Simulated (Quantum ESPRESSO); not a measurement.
# Zone-centre vibrations of cubic BN

BN, cubic, space group F4̄3m (No. 216), a = 3.623 Å. Zone-centre modes computed with PBE in Quantum ESPRESSO (a plane-wave cutoff of 1143 eV and 12 × 12 × 12 k-points), at the computed lattice constants. Each line is drawn with a width of 12 cm⁻¹, chosen for the plot; the lines are those of transverse modes, and the longitudinal ones of polar modes lie higher.

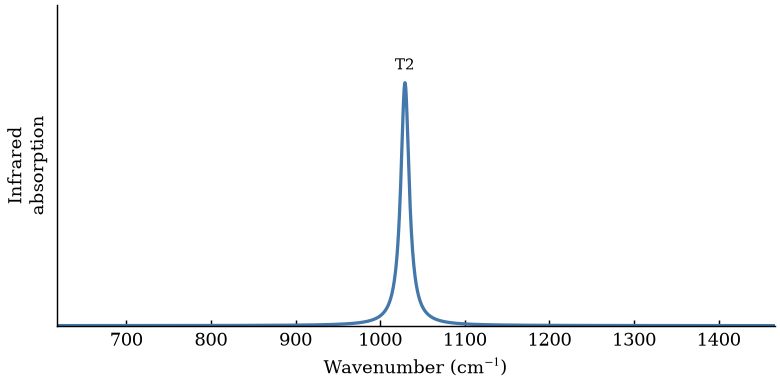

With two atoms in the primitive cell there are 3 optical modes. The two transverse ones lie at 1029.3 cm⁻¹; the longitudinal one is lifted by its electric field.

Wall times in the study that this comes from, which may hold more runs than are used here (PBE, BN, 2 atoms, k-mesh 12×12×12, cutoff 84 Ry), on shared hosts:

| program | run | hardware | wall time |
| --- | --- | --- | --- |
| Quantum ESPRESSO's pw.x | SCF | 2 MPI ranks of Intel Xeon Platinum 8375C at 2.90GHz (Ice Lake) | 12 s |
| Quantum ESPRESSO's ph.x | phonons by linear response | 2 MPI ranks of Intel Xeon Platinum 8375C at 2.90GHz (Ice Lake) | 85 s |
| Quantum ESPRESSO's dynmat.x | zone-centre modes, IR and Raman | 1 thread of Intel Xeon Platinum 8375C at 2.90GHz (Ice Lake) | 0.7 s |

Each time is that of one step. Some steps read the files of earlier runs, which need not all be listed here.

[This study's Quantum ESPRESSO runs used version 7.5.]
